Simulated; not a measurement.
# Migration path: Be_i in K₂PtC₂

A Be interstitial in K₂PtC₂ (P3̄m1), in a supercell of 40 atoms. A path for a Be atom between two relaxed sites was found by the nudged elastic band method with five images, the highest of which climbs to the saddle (PBEsol). Points are images; the line only guides the eye.

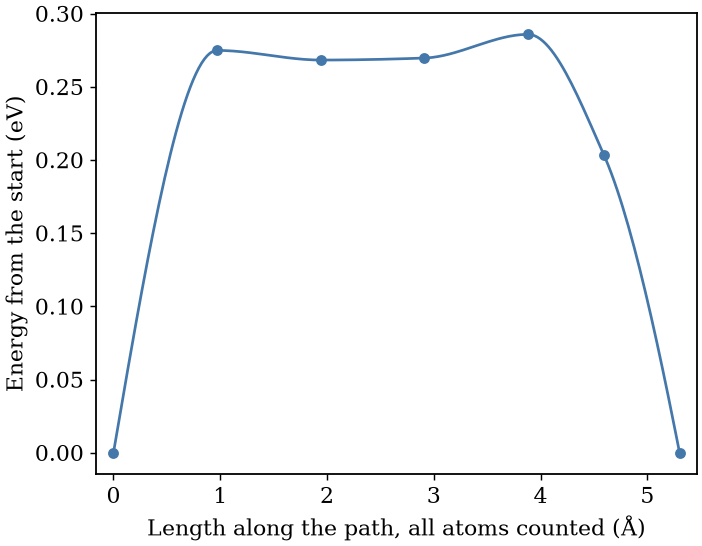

The barrier is 0.29 eV, the same both ways to within 0.01 eV. At the highest image the moving Be atom is 2.13 Å from its nearest neighbour, a Pt atom, against 2.29 Å at the start. With an assumed attempt frequency of 10¹³ per second, that means about 1.3 × 10¹⁰ hops per second at 500 K. The host's structure is taken as given; whether K₂PtC₂ has it at room conditions isn't tested.

Unless a measurement is named, the values are calculated.

Run time: 7 min on 4 threads of Arm Neoverse V2, shared host (nudged elastic band, PBEsol, K16BePt8C16, 41 atoms, k-mesh 1×1×1, cutoff 420 eV).
